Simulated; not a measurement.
**BGeH (singlet): from Hartree-Fock to the top rungs at distance B2–H3 = 1.900 Å, cc-pVDZ**

Aim: climb from Hartree-Fock through coupled cluster and multireference methods for BGeH (singlet) at one geometry and basis, and see what each rung misses.

Method: cc-pVDZ, core rule «outside noble gas», up to 15 orbitals frozen; program: unnamed code, Gaussian basis.

The runs, in order: UHF; CCSD(T) on RHF; CCSD(T) on UHF; BCCD(T) on RHF; CISD; CCSDT(Q) on RHF; CCSDT(Q) on UHF; CASSCF and MRCISD+Q, 2 electrons in 2 orbitals; CASSCF and NEVPT2, 2 electrons in 2 orbitals; CASSCF and MRCISD+Q, 8 electrons in 9 orbitals; CASSCF and NEVPT2, 8 electrons in 9 orbitals.

16 further runs of the same task are left out: 12 that didn't finish, 4 set aside as unsound or not needed.

## 1. What is computed

The geometry derives from a PBE0/def2-TZVP stationary point (not a proven minimum). One bond is set to the value named and the two fragments are kept rigid. No spin-orbit coupling is included. The filled d shell of Ge may be among the frozen orbitals whatever the setting's name suggests; the logs give the count.

3 atoms, charge 0, spin multiplicity 1.

Atoms are counted from 1 here; the program's logs count them from 0.

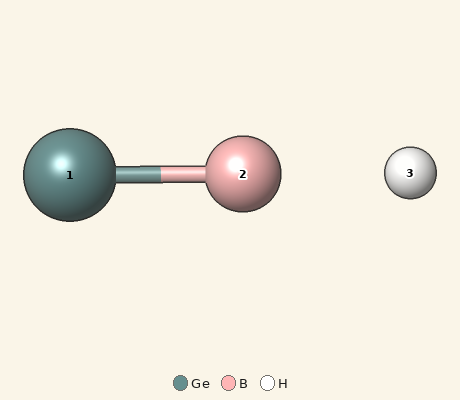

The structure; germanium teal, boron pink, hydrogen white; atoms are numbered from 1 in the order of the file.

In the tables R marks a restricted determinant and U an unrestricted one; 'pair' is the active space of 2 electrons in 2 orbitals; 'valence' is the active space of 8 electrons in 9 orbitals; energies count from the table's Hartree-Fock row.

## 2. UHF

Input file in.yaml:

```yaml
crystal:
  periodic: [false, false, false]
  atoms:
    - {symbol: Ge, position_ang: [0.000000, 0.000000, 1.941873]}
    - {symbol: B, position_ang: [0.000000, 0.000000, -0.020937]}
    - {symbol: H, position_ang: [0.000000, 0.000000, -1.920937]}
basis:
  gaussian: {orbitals: cc-pVDZ}
magnetization: {spin_polarized: true, initial_magnetization: 0}
hamiltonian: {xc: hf}
output: {orbitals: {seedname: orbitals}}
```

On the command line:

```sh
dft run in.yaml --threads 1 --pin off --events-out ev --progress --plain --max-ram 2393MiB
```

The log of the run:

```text
Functional definition: HF
  name "HF"
  cite "Fock, Z. Phys. 61, 126 (1930) doi:10.1007/BF01340294"
  parent pbe
  exchange = exact_x
  correlation = 0
506 factors; integrals over basis functions are off by at most 1.8e-3 eV
mean field evaluation 1: about -57153.3094 eV, gradient 6.4e0 eV
mean field evaluation 2: about -57153.3181 eV, gradient 6.4e0 eV
mean field evaluation 4: about -57154.1232 eV, gradient 1.1e0 eV
mean field evaluation 8: about -57154.1633 eV, gradient 9.1e-2 eV
mean field evaluation 16: about -57154.2569 eV, gradient 6.7e-1 eV
mean field evaluation 32: about -57155.1126 eV, gradient 1.1e-1 eV
mean field evaluation 64: about -57154.2806 eV, gradient 3.2e-1 eV
mean field evaluation 96: about -57155.0962 eV, gradient 3.4e-1 eV
mean field evaluation 128: about -57155.0178 eV, gradient 4.4e-1 eV
mean field evaluation 160: about -57154.7098 eV, gradient 1.2e0 eV
mean field evaluation 192: about -57153.1293 eV, gradient 1.4e0 eV
mean field evaluation 224: about -57154.2295 eV, gradient 1.0e0 eV
mean field evaluation 256: about -57155.0505 eV, gradient 1.7e0 eV
mean field -57155.11277436 eV, -2100.4116533307 hartree, gradient 2.5e-5 eV, S^2 1.263934; 8 other end points of the search recorded, 0 dependent functions left out
reference -57155.11277436 eV, -2100.4116533307 hartree; 19, 19 occupied and 27, 27 virtual orbitals, 506 factors
Total energy: -57155.11277436 eV, -2100.4116533307 hartree
```

It took 1.8 s on 1 thread of Intel Xeon 6975P-C, shared host.

From the report: ⟨S²⟩ of the determinant 1.264 (pure singlet: 0.00). The determinant is far from a pure spin state, so its energy mixes those of several spin states (harmless only where they are near-degenerate, as at dissociation).

The unrestricted solution breaks the spin symmetry, so the restricted determinant is unstable here.

## 3. CCSD(T) on RHF

in.yaml: that of step 2 with these lines changed.

```diff
@@ -8,4 +8,3 @@
   gaussian: {orbitals: cc-pVDZ}
-magnetization: {spin_polarized: true, initial_magnetization: 0}
-hamiltonian: {xc: hf}
-output: {orbitals: {seedname: orbitals}}
+magnetization: {spin_polarized: false}
+correlation: {method: ccsd_t, electrons: outside_noble_gas}
```

Same command.

The log of the run, shortened:

```text
Functional definition: HF
  name "HF"
  cite "Fock, Z. Phys. 61, 126 (1930) doi:10.1007/BF01340294"
  parent pbe
[...]
506 factors; integrals over basis functions are off by at most 1.8e-3 eV
[...]
mean field -57154.16351959 eV, -2100.3767688614 hartree, gradient 1.7e-6 eV, S^2 0.000000; 4 other end points of the search recorded, 0 dependent functions left out; unrestricted orbitals would lower it
15 core orbitals not correlated: weight in the atoms' cores, before any rotation towards them, 1.000 or more for the frozen orbitals, at most 0.000 for the correlated occupied ones
reference -57154.16351959 eV, -2100.3767688614 hartree; 4, 4 occupied and 27, 27 virtual orbitals, 506 factors
second order -4.00779780 eV of doubles, -0.00000000 eV of singles
cycle   1  -4.63730979 eV  change   -6.3e-1 eV  update   9.7e-2
[...]
cycle  15  -5.09680610 eV  change    1.2e-6 eV  update   9.4e-7
perturbative correction -0.25461745 eV, -0.0093570187 hartree
Total energy: -57159.51494313 eV, -2100.5734300494 hartree
```

Run time: 0.96 s. Hardware: 1 thread of Intel Xeon 6975P-C, shared host.

From the report: correlation -5.3514 eV; T1 0.021; largest double amplitude 0.17.

## 4. CCSD(T) on UHF

in.yaml: that of step 3 with these lines changed.

```diff
@@ -8,3 +8,3 @@
   gaussian: {orbitals: cc-pVDZ}
-magnetization: {spin_polarized: false}
+magnetization: {spin_polarized: true, initial_magnetization: 0}
 correlation: {method: ccsd_t, electrons: outside_noble_gas}
```

Launched as before.

The log of the run, shortened:

```text
Functional definition: HF
  name "HF"
  cite "Fock, Z. Phys. 61, 126 (1930) doi:10.1007/BF01340294"
  parent pbe
[...]
506 factors; integrals over basis functions are off by at most 1.8e-3 eV
[...]
mean field -57155.11277436 eV, -2100.4116533307 hartree, gradient 3.0e-6 eV, S^2 1.263938; 25 other end points of the search recorded, 0 dependent functions left out
determinant -57155.11277436 eV, -2100.4116533307 hartree, with singles and doubles -57159.69833941 eV, -2100.5801697382 hartree
determinant -57154.41847150 eV, -2100.3861381714 hartree, with singles and doubles -57159.18228087 eV, -2100.5612049368 hartree
determinant -57154.19732384 eV, -2100.3780111446 hartree, with singles and doubles -57159.24491019 eV, -2100.5635065218 hartree
determinant -57154.16351959 eV, -2100.3767688614 hartree, with singles and doubles -57159.25735745 eV, -2100.5639639502 hartree
[...]
determinant -57155.04621814 eV, -2100.4092074350 hartree, with singles and doubles -57159.72502942 eV, -2100.5811505780 hartree
determinant -57155.04621814 eV, -2100.4092074350 hartree, with singles and doubles -57159.73427214 eV, -2100.5814902417 hartree
15 core orbitals not correlated: weight in the atoms' cores, before any rotation towards them, 0.999 or more for the frozen orbitals, at most 0.000 for the correlated occupied ones
reference -57155.04621816 eV, -2100.4092074357 hartree; 4, 4 occupied and 27, 27 virtual orbitals, 506 factors
second order -3.67440242 eV of doubles, -0.00000000 eV of singles
cycle   1  -4.68805491 eV  change   -9.1e-7 eV  update   9.5e-5
[...]
cycle   4  -4.68805477 eV  change    1.3e-6 eV  update   7.1e-6
perturbative correction -0.26051138 eV, -0.0095736166 hartree
WARN: the results are in doubt because among natural orbitals full CI differs from the method by +0.554 eV
Total energy: -57159.99478431 eV, -2100.5910638873 hartree
In doubt: among natural orbitals full CI differs from the method by +0.554 eV
```

Run time: 13 s. Hardware: 1 thread of Intel Xeon 6975P-C, shared host.

From the report: ⟨S²⟩ of the determinant 1.011 (pure singlet: 0.00); correlation -4.9486 eV; T1 0.020; largest double amplitude 0.14. The determinant is far from a pure spin state, so its energy mixes those of several spin states (harmless only where they are near-degenerate, as at dissociation). The program marks this result as in doubt; its last lines say why.

## 5. BCCD(T) on RHF

in.yaml: that of step 4 with these lines changed.

```diff
@@ -8,3 +8,3 @@
   gaussian: {orbitals: cc-pVDZ}
-magnetization: {spin_polarized: true, initial_magnetization: 0}
-correlation: {method: ccsd_t, electrons: outside_noble_gas}
+magnetization: {spin_polarized: false}
+correlation: {method: bccd_t, electrons: outside_noble_gas}
```

Launched as before.

The log of the run, shortened:

```text
Functional definition: HF
  name "HF"
  cite "Fock, Z. Phys. 61, 126 (1930) doi:10.1007/BF01340294"
  parent pbe
[...]
506 factors; integrals over basis functions are off by at most 1.8e-3 eV
[...]
mean field -57154.16351959 eV, -2100.3767688614 hartree, gradient 1.7e-6 eV, S^2 0.000000; 4 other end points of the search recorded, 0 dependent functions left out; unrestricted orbitals would lower it
15 core orbitals not correlated: weight in the atoms' cores, before any rotation towards them, 1.000 or more for the frozen orbitals, at most 0.000 for the correlated occupied ones
reference -57154.16351959 eV, -2100.3767688614 hartree; 4, 4 occupied and 27, 27 virtual orbitals, 506 factors
second order -4.00779780 eV of doubles, -0.00000000 eV of singles
cycle   1  -4.65301206 eV  change   -6.5e-1 eV  update   9.7e-2
[...]
cycle  14  -5.08168292 eV  change    7.1e-6 eV  update   4.0e-6
perturbative correction -0.26968309 eV, -0.0099106706 hartree
Total energy: -57159.51488560 eV, -2100.5734279350 hartree
```

It took 1.2 s on 1 thread of Intel Xeon 6975P-C, shared host.

From the report: correlation -5.3514 eV; largest double amplitude 0.17.

## 6. CISD

in.yaml: that of step 5 with these lines changed.

```diff
@@ -8,3 +8,2 @@
   gaussian: {orbitals: cc-pVDZ}
-magnetization: {spin_polarized: false}
-correlation: {method: bccd_t, electrons: outside_noble_gas}
+correlation: {active_space: {ras: {orbitals: [4, 0, 27], electrons: 8, max_holes: 2, max_particles: 2}, fixed_orbitals: true}}
```

The command is unchanged.

The log of the run:

```text
Functional definition: HF
  name "HF"
  cite "Fock, Z. Phys. 61, 126 (1930) doi:10.1007/BF01340294"
  parent pbe
  exchange = exact_x
  correlation = 0
506 factors; integrals over basis functions are off by at most 1.8e-3 eV
mean field evaluation 1: about -57153.3094 eV, gradient 9.1e0 eV
mean field evaluation 2: about -57153.3181 eV, gradient 9.1e0 eV
mean field evaluation 4: about -57154.1231 eV, gradient 1.6e0 eV
mean field evaluation 8: about -57154.1623 eV, gradient 2.3e-1 eV
mean field evaluation 16: about -57130.3328 eV, gradient 2.7e1 eV
mean field evaluation 32: about -57154.1635 eV, gradient 1.4e-6 eV
mean field evaluation 64: about -57154.1584 eV, gradient 9.0e-1 eV
mean field -57154.16351959 eV, -2100.3767688614 hartree, gradient 1.7e-6 eV, S^2 0.000000; 4 other end points of the search recorded, 0 dependent functions left out
reference -57154.16351959 eV, -2100.3767688614 hartree; 19, 19 occupied and 27, 27 virtual orbitals, 506 factors
state -57158.78616166 eV, -2100.5466478242 hartree
Total energy: -57158.78616166 eV, -2100.5466478242 hartree
```

Wall time 0.96 s (1 thread of Intel Xeon 6975P-C, shared host).

From the report: 4,581 determinants.

## 7. CCSDT(Q) on RHF

in.yaml: that of step 6 with these lines changed.

```diff
@@ -8,2 +8,3 @@
   gaussian: {orbitals: cc-pVDZ}
-correlation: {active_space: {ras: {orbitals: [4, 0, 27], electrons: 8, max_holes: 2, max_particles: 2}, fixed_orbitals: true}}
+magnetization: {spin_polarized: false}
+correlation: {method: ccsdt_q, electrons: outside_noble_gas}
```

The command is unchanged.

The log of the run, shortened:

```text
Functional definition: HF
  name "HF"
  cite "Fock, Z. Phys. 61, 126 (1930) doi:10.1007/BF01340294"
  parent pbe
[...]
854 factors; integrals over basis functions are off by at most 2.2e-7 eV
[...]
mean field -57154.16355598 eV, -2100.3767701988 hartree, gradient 2.7e-6 eV, S^2 0.000000; 3 other end points of the search recorded, 0 dependent functions left out; unrestricted orbitals would lower it
15 core orbitals not correlated: weight in the atoms' cores, before any rotation towards them, 1.000 or more for the frozen orbitals, at most 0.000 for the correlated occupied ones
reference -57154.16355598 eV, -2100.3767701988 hartree; 4, 4 occupied and 27, 27 virtual orbitals, 854 factors
second order -4.00783421 eV of doubles, -0.00000000 eV of singles
cycle   1  -4.63732130 eV  change   -6.3e-1 eV  update   1.1e-1
[...]
cycle  26  -5.45561551 eV  change    2.3e-7 eV  update   1.6e-7
perturbative correction -0.06981450 eV, -0.0025656357 hartree
WARN: these amplitudes may be one of several solutions (largest doubles amplitude 0.60, level shift 0.00 eV)
Total energy: -57159.68898600 eV, -2100.5798260067 hartree
```

It took 2.1 s on 1 thread of Intel Xeon 6975P-C, shared host.

From the report: correlation -5.5254 eV; T1 0.021; largest double amplitude 0.60. The report flags that the cluster equations may have other roots.

[end of part 1 of 2]
